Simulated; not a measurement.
# GaN (P6_3mc): the host for defect calculations

Aim: the runs on the perfect crystal GaN (P6_3mc) that a defect calculation needs first.

Main program and level: unnamed code; plane-wave PAW DFT, r2SCAN; single point of the host's primitive cell on a dense mesh; PAW set soft_1, in the first sound run; inputs show where later runs differ.

## (1) The starting structure

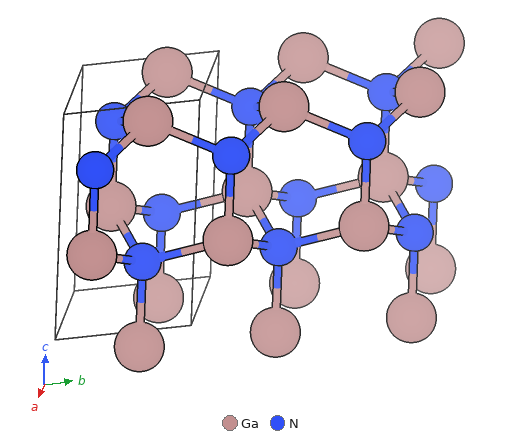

The starting structure, seen slightly off an axis (gallium pink, nitrogen blue). 2×3×1 cells are drawn. Some periodic images of atoms are drawn too.

## (2) Primitive cell on a dense mesh

A dense mesh gives the host's converged energy, against which the supercell's sampling is tested.

File dense/input.yaml:

```yaml
crystal:
  lattice:
    - [3.0877743684, 0.0, 0.0]
    - [-1.5438871842, 2.6740910442, 0.0]
    - [0.0, 0.0, 5.0283166662]
  atoms:
    - { symbol: Ga, position: [0.6666666667, 0.3333333333, 0.4991062361] }
    - { symbol: Ga, position: [0.3333333333, 0.6666666667, 0.9991062361] }
    - { symbol: "N", position: [0.6666666667, 0.3333333333, 0.8758937639] }
    - { symbol: "N", position: [0.3333333333, 0.6666666667, 0.3758937639] }
basis:
  ecutwfc: 500
  xc_grid: 2
hamiltonian:
  xc: r2scan
  pseudopotentials: { kind: paw, paw: { folder: soft_1 } }
kpoints:
  mp_grid: { grid: [10, 10, 6] }
scf:
  occupations: { method: fermi_dirac, width: 0.01 }
  max_iter: 80
```

Run with:

```bash
dft run input.yaml --threads 8 --pin off --max-ram 15073MiB --backend cpu --events-out ev --progress --plain --runs-dir out
```

Numbers of over 12 decimals in the logs are rounded to 6 here.

Output:

```text
Engine: dft, aarch64-unknown-linux-gnu
Pseudopotentials: kind: paw
Pseudopotential: Ga, paw, valence charge 13, recommended cutoff 500 eV (meta_gga), soft_1/Ga.paw
Pseudopotential: N, paw, valence charge 5, recommended cutoff 500 eV (meta_gga), soft_1/N.paw
Functional definition: r2SCAN
  parameter k0 = 0.174
  parameter k1 = 0.065
  parameter a1 = 4.9479
  exchange = r2scan_x(k0 = k0, k1 = k1, a1 = a1)
  correlation = r2scan_c
Crystal: 4 atoms, lattice volume = 41.519 Å³
Basis set: ecut = 500 eV, 1087 PW (Γ), exchange–correlation on 48×48×80 points (8 copies of the dense FFT grid, shifted against one another)
Bands: 22, of which v1, the nominal top of the filled ones, is band 18 counted from 1 (17 counted from 0)
Symmetry: 12 space group operations
Space group: P63mc (ITA 186), of the structure as read, at distance tolerance 3.5e-5 Å
k-points: 56 of 600 (time reversal used)
Non-local potential: Ga, projectors of the file, l = 0: 2, l = 1: 2, l = 2: 3, l = 3: 1
Non-local potential: N, projectors of the file, l = 0: 2, l = 1: 2, l = 2: 1
PAW form: soft (Blöchl's): semilocal exchange-correlation on the pseudo side does not see the compensation charge
PAW frozen core: Ga, regenerated for the run's functional (the file was generated under x = pbe(κ = 0.804, μ = 0.219515), c = pbe(β = 0.066725))
PAW frozen core: N, regenerated for the run's functional (the file was generated under x = pbe(κ = 0.804, μ = 0.219515), c = pbe(β = 0.066725))
PAW one-centre angular grid: Ga, 590 points (default); XC on 160 Gauss nodes
PAW one-centre angular grid: N, 302 points (default); XC on 160 Gauss nodes
Initial density: superposition of atomic densities (chi_scale 0.1, normalization cell, long waves kept (reshape's long-wave potential 0.00 eV rms))
Initial wavefunctions: pseudopotential atomic-orbital guess
Functional: x = r2scan, c = r2scan; τ floored in thin density (d = 2e-4 eV/Å³)
SCF iter   1: F=—  HF=-8353.652187 eV  |F-HF|=—  |Δ(HF+E_count)|=         —  Δρ=1.29e-1  dr2=5.66e0  dr2_τ=7.39e-1  ethr=3.10e-3  ⟨swp⟩=4.7  Hψ=4981  notcnv=0
preconditioner: auto → Resta (q_TF=auto, 2.664 Å⁻¹)  ε∞=4.5  [insulator: Δε(μ)=3.603 eV  Ē_g=18.556 eV  σ=0.010 eV  W_gap=1.00  n_scr=22 (ndim 8)  ℏωp=34.6 eV  f_vac=0.000  D(μ)=0.00/eV (n_scr^D=0)  ε∞_Penn≈4.5]
SCF iter   2: F=—  HF=-8352.433808 eV  |F-HF|=—  |Δ(HF+E_count)|=    1.22e0  Δρ=5.52e-2  dr2=7.59e-1  dr2_τ=8.02e-2  ethr=3.10e-3  ⟨swp⟩=2.6  Hψ=2957  notcnv=0
SCF iter   3: F=—  HF=-8352.532055 eV  |F-HF|=—  |Δ(HF+E_count)|=   9.82e-2  Δρ=1.94e-2  dr2=1.13e-1  dr2_τ=6.82e-3  ethr=2.11e-3  ⟨swp⟩=3.0  Hψ=2061  notcnv=0
SCF iter   4: F=—  HF=-8352.529227 eV  |F-HF|=—  |Δ(HF+E_count)|=   2.83e-3  Δρ=3.68e-3  dr2=3.36e-3  dr2_τ=2.13e-4  ethr=3.15e-4  ⟨swp⟩=2.9  Hψ=2381  notcnv=0
SCF iter   5: F=—  HF=-8352.531761 eV  |F-HF|=—  |Δ(HF+E_count)|=   2.53e-3  Δρ=1.64e-3  dr2=8.48e-4  dr2_τ=3.92e-5  ethr=9.33e-6  ⟨swp⟩=2.2  Hψ=2406  notcnv=0
SCF iter   6: F=—  HF=-8352.531092 eV  |F-HF|=—  |Δ(HF+E_count)|=   6.69e-4  Δρ=4.12e-4  dr2=8.31e-5  dr2_τ=3.24e-6  ethr=2.35e-6  ⟨swp⟩=2.0  Hψ=2439  notcnv=0
SCF iter   7: F=—  HF=-8352.531098 eV  |F-HF|=—  |Δ(HF+E_count)|=   5.78e-6  Δρ=1.28e-4  dr2=7.01e-6  dr2_τ=3.66e-7  ethr=2.31e-7  ⟨swp⟩=2.0  Hψ=2247  notcnv=0
SCF iter   8: F=—  HF=-8352.531099 eV  |F-HF|=—  |Δ(HF+E_count)|=   1.21e-6  Δρ=2.06e-5  dr2=1.66e-7  dr2_τ=5.47e-9  ethr=1.95e-8  ⟨swp⟩=2.0  Hψ=2227  notcnv=0
SCF iter   9: F=-8352.531099 eV  HF=-8352.531099 eV  |F-HF|=2.22e-9  |Δ(HF+E_count)|=   7.42e-8  Δρ=4.77e-6  dr2=7.64e-9  dr2_τ=1.51e-10  ethr=2.78e-10  ⟨swp⟩=2.1  Hψ=2485  notcnv=0
SCF 1 converged in 9 iterations: F = -8352.531099 eV  dr2 = 7.64e-9
  greatest PAW one-centre occupation: 0.994 electrons in one spin orbital (limit 2), on the Ga atom at site 1 (counted from 0), in its partial waves of l = 2
SCF converged after 9 iterations
Free energy (F): -8352.531099 eV
Harris-Foulkes:  -8352.531099 eV  (|F-HF|=2.22e-9)
Internal energy: -8352.531099 eV  (E = F + TS)
E sigma→0 (E₀):  -8352.531099 eV
Fermi energy:    12.429459 eV
--- Per-component energies (eV) ---
  E_band       = 16.180933
  E_kinetic    = 489.422855
  E_local      = -2687.135261  (includes V_loc(G=0)·N_el)
  E_nonlocal   = -105.415761
  E_hartree    = 1746.586263
  E_xc         = -234.665921
  E_vxc        = -284.123771  (∫ρ·V_xc dr)
  E_paw        = -4283.661507  (= ΣΔE_a)
  E_vpaw       = -905.137851  (= ΣTr[D̂ρ^β])
  E_aug_tail   = 0.000073  (compensation charges beyond the density's cutoff)
  E_vtau       = 15.396464  (kinetic-family band-sum trace: ∫τ·v_τ [+ j·A + Jᵃ·Aᵃ] dr)
  E_ewald      = -3276.296580
  E_core_change = -1.365260  (= ΣΔE_core)
  E_smearing   = -0.000000  (= −TS)
  E_closure    = -0.000000  (closes the sum)
  Σ components = -8352.531099   (vs F -8352.531099, Δ=0.00e0)
```

Run time: 1.6 s. Hardware: 8 threads of Arm Neoverse V1, shared host; peak memory 0.45 GiB; 11 s of CPU time.

Reading the cycles: dr2 is the Hartree energy of the density residual (eV), the measure of convergence; HF is the Harris–Foulkes estimate of the energy, which meets the free energy F at convergence.

## (3) Self-consistent run

This step: plane-wave PAW DFT, r2SCAN; single point of the defect-free supercell, a test of its k-points; PAW set soft_1.

System of this step: GaN (P6_3mc). The cell holds 72 atoms: 36 Ga and 36 N. Its edges and angles: a = 9.263 Å, b = 9.263 Å, c = 10.057 Å, α = 90.0°, β = 90.0°, γ = 120.0°.

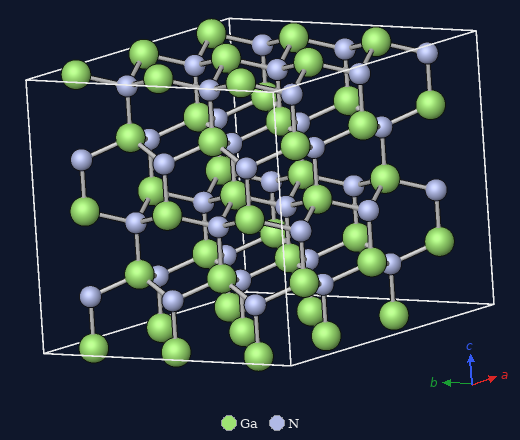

The cell of this step (gallium green, nitrogen light blue). Some periodic images of atoms are drawn too.

File pristine.sampling/input.yaml:

```yaml
crystal:
  lattice:
    - [9.2633231052, 0.0, 0.0]
    - [-4.6316615526, 8.0222731326, 0.0]
    - [0.0, 0.0, 10.0566333324]
  atoms:
    - { symbol: Ga, position: [0.2222222222, 0.1111111111, 0.249553118] }
    - { symbol: Ga, position: [0.1111111111, 0.2222222222, 0.499553118] }
    - { symbol: "N", position: [0.2222222222, 0.1111111111, 0.437946882] }
    - { symbol: "N", position: [0.1111111111, 0.2222222222, 0.187946882] }
    - { symbol: Ga, position: [0.2222222222, 0.1111111111, 0.749553118] }
    - { symbol: Ga, position: [0.1111111111, 0.2222222222, 0.999553118] }
    - { symbol: "N", position: [0.2222222222, 0.1111111111, 0.937946882] }
    - { symbol: "N", position: [0.1111111111, 0.2222222222, 0.687946882] }
    - { symbol: Ga, position: [0.2222222222, 0.4444444444, 0.249553118] }
    - { symbol: Ga, position: [0.1111111111, 0.5555555556, 0.499553118] }
    - { symbol: "N", position: [0.2222222222, 0.4444444444, 0.437946882] }
    - { symbol: "N", position: [0.1111111111, 0.5555555556, 0.187946882] }
    - { symbol: Ga, position: [0.2222222222, 0.4444444444, 0.749553118] }
    - { symbol: Ga, position: [0.1111111111, 0.5555555556, 0.999553118] }
    - { symbol: "N", position: [0.2222222222, 0.4444444444, 0.937946882] }
    - { symbol: "N", position: [0.1111111111, 0.5555555556, 0.687946882] }
    - { symbol: Ga, position: [0.2222222222, 0.7777777778, 0.249553118] }
    - { symbol: Ga, position: [0.1111111111, 0.8888888889, 0.499553118] }
    - { symbol: "N", position: [0.2222222222, 0.7777777778, 0.437946882] }
    - { symbol: "N", position: [0.1111111111, 0.8888888889, 0.187946882] }
    - { symbol: Ga, position: [0.2222222222, 0.7777777778, 0.749553118] }
    - { symbol: Ga, position: [0.1111111111, 0.8888888889, 0.999553118] }
    - { symbol: "N", position: [0.2222222222, 0.7777777778, 0.937946882] }
    - { symbol: "N", position: [0.1111111111, 0.8888888889, 0.687946882] }
    - { symbol: Ga, position: [0.5555555556, 0.1111111111, 0.249553118] }
    - { symbol: Ga, position: [0.4444444444, 0.2222222222, 0.499553118] }
    - { symbol: "N", position: [0.5555555556, 0.1111111111, 0.437946882] }
    - { symbol: "N", position: [0.4444444444, 0.2222222222, 0.187946882] }
    - { symbol: Ga, position: [0.5555555556, 0.1111111111, 0.749553118] }
    - { symbol: Ga, position: [0.4444444444, 0.2222222222, 0.999553118] }
    - { symbol: "N", position: [0.5555555556, 0.1111111111, 0.937946882] }
    - { symbol: "N", position: [0.4444444444, 0.2222222222, 0.687946882] }
    - { symbol: Ga, position: [0.5555555556, 0.4444444444, 0.249553118] }
    - { symbol: Ga, position: [0.4444444444, 0.5555555556, 0.499553118] }
    - { symbol: "N", position: [0.5555555556, 0.4444444444, 0.437946882] }
    - { symbol: "N", position: [0.4444444444, 0.5555555556, 0.187946882] }
    - { symbol: Ga, position: [0.5555555556, 0.4444444444, 0.749553118] }
    - { symbol: Ga, position: [0.4444444444, 0.5555555556, 0.999553118] }
    - { symbol: "N", position: [0.5555555556, 0.4444444444, 0.937946882] }
    - { symbol: "N", position: [0.4444444444, 0.5555555556, 0.687946882] }
    - { symbol: Ga, position: [0.5555555556, 0.7777777778, 0.249553118] }
    - { symbol: Ga, position: [0.4444444444, 0.8888888889, 0.499553118] }
    - { symbol: "N", position: [0.5555555556, 0.7777777778, 0.437946882] }
    - { symbol: "N", position: [0.4444444444, 0.8888888889, 0.187946882] }
    - { symbol: Ga, position: [0.5555555556, 0.7777777778, 0.749553118] }
    - { symbol: Ga, position: [0.4444444444, 0.8888888889, 0.999553118] }
    - { symbol: "N", position: [0.5555555556, 0.7777777778, 0.937946882] }
    - { symbol: "N", position: [0.4444444444, 0.8888888889, 0.687946882] }
    - { symbol: Ga, position: [0.8888888889, 0.1111111111, 0.249553118] }
    - { symbol: Ga, position: [0.7777777778, 0.2222222222, 0.499553118] }
    - { symbol: "N", position: [0.8888888889, 0.1111111111, 0.437946882] }
    - { symbol: "N", position: [0.7777777778, 0.2222222222, 0.187946882] }
    - { symbol: Ga, position: [0.8888888889, 0.1111111111, 0.749553118] }
    - { symbol: Ga, position: [0.7777777778, 0.2222222222, 0.999553118] }
    - { symbol: "N", position: [0.8888888889, 0.1111111111, 0.937946882] }
    - { symbol: "N", position: [0.7777777778, 0.2222222222, 0.687946882] }
    - { symbol: Ga, position: [0.8888888889, 0.4444444444, 0.249553118] }
    - { symbol: Ga, position: [0.7777777778, 0.5555555556, 0.499553118] }
    - { symbol: "N", position: [0.8888888889, 0.4444444444, 0.437946882] }
    - { symbol: "N", position: [0.7777777778, 0.5555555556, 0.187946882] }
    - { symbol: Ga, position: [0.8888888889, 0.4444444444, 0.749553118] }
    - { symbol: Ga, position: [0.7777777778, 0.5555555556, 0.999553118] }
    - { symbol: "N", position: [0.8888888889, 0.4444444444, 0.937946882] }
    - { symbol: "N", position: [0.7777777778, 0.5555555556, 0.687946882] }
    - { symbol: Ga, position: [0.8888888889, 0.7777777778, 0.249553118] }
    - { symbol: Ga, position: [0.7777777778, 0.8888888889, 0.499553118] }
    - { symbol: "N", position: [0.8888888889, 0.7777777778, 0.437946882] }
    - { symbol: "N", position: [0.7777777778, 0.8888888889, 0.187946882] }
    - { symbol: Ga, position: [0.8888888889, 0.7777777778, 0.749553118] }
    - { symbol: Ga, position: [0.7777777778, 0.8888888889, 0.999553118] }
    - { symbol: "N", position: [0.8888888889, 0.7777777778, 0.937946882] }
    - { symbol: "N", position: [0.7777777778, 0.8888888889, 0.687946882] }
basis:
  ecutwfc: 500
  xc_grid: 2
hamiltonian:
  xc: r2scan
  pseudopotentials: { kind: paw, paw: { folder: soft_1 } }
kpoints:
  mp_grid: { grid: [1, 1, 1], shift: [0.25, 0.25, 0.25] }
scf:
  occupations: { method: fermi_dirac, width: 0.01 }
  max_iter: 80
```

Output:

```text
[...]
Crystal: 72 atoms, lattice volume = 747.338 Å³
Basis set: ecut = 500 eV, 18937 PW (Γ), exchange–correlation on 144×144×150 points (8 copies of the dense FFT grid, shifted against one another)
Bands: 396, of which v1, the nominal top of the filled ones, is band 324 counted from 1 (323 counted from 0)
Symmetry: 36 space group operations
k-points: 1
[...]
SCF iter   1: F=—  HF=-150366.895684 eV  |F-HF|=—  |Δ(HF+E_count)|=         —  Δρ=1.28e-1  dr2=1.00e2  dr2_τ=1.30e1  ethr=3.10e-3  ⟨swp⟩=6.0  Hψ=1388  notcnv=0
[...]
SCF iter   3: F=—  HF=-150347.271782 eV  |F-HF|=—  |Δ(HF+E_count)|=    1.73e0  Δρ=1.92e-2  dr2=1.97e0  dr2_τ=1.17e-1  ethr=2.07e-3  ⟨swp⟩=3.0  Hψ=656  notcnv=0  defer=45
automatic band count: iteration 3 solves 375 bands in place of 396: the levels show a gap, and the empty bands left out lie too high to hold charge; the band table lists the bands solved (type scf.n_extra_bands for more)
SCF iter   4: F=—  HF=-150347.225135 eV  |F-HF|=—  |Δ(HF+E_count)|=   4.66e-2  Δρ=3.65e-3  dr2=5.81e-2  dr2_τ=3.44e-3  ethr=3.05e-4  ⟨swp⟩=2.0  Hψ=440  notcnv=0  defer=45
[...]
SCF iter   9: F=-150347.259107 eV  HF=-150347.259107 eV  |F-HF|=5.24e-8  |Δ(HF+E_count)|=   1.14e-6  Δρ=5.17e-6  dr2=1.37e-7  dr2_τ=3.24e-9  ethr=1.15e-10  ⟨swp⟩=3.0  Hψ=897  notcnv=0
SCF 1 converged in 9 iterations: F = -150347.259107 eV  dr2 = 1.37e-7
[...]
SCF converged after 9 iterations
Free energy (F): -150347.259107 eV
[...]
Internal energy: -150347.259107 eV  (E = F + TS)
E sigma→0 (E₀):  -150347.259107 eV
Fermi energy:    12.954446 eV
[...]
```

Run time: 13 s. Hardware: 8 threads; peak memory 2.3 GiB.

Numbers from this step:

| Property | Result |
| --- | --- |
| energy over dense mesh | -0.02360 eV/atom |

(Part 1 of 3 ends here.)

[Logs are printed without paths, hosts, clocks, repeated set-up lines and the standing remarks that a program may print on its own settings, such as how far it seeks lower states.]

[Hosts, paths, dates, database ids (printed as entryN), source tags and the programs' standing remarks are cut or masked in the printed files.]

[Runs of the host that timed out are not shown.]

[For some hosts the program warned that the k-mesh of the response run may be too coarse for force constants and the static dielectric constant; such warnings are not always shown.]

[The program warned that the k-mesh of a response run behind this text may be too coarse: force constants, and the static dielectric constant and all else formed from them, are not shown converged.]
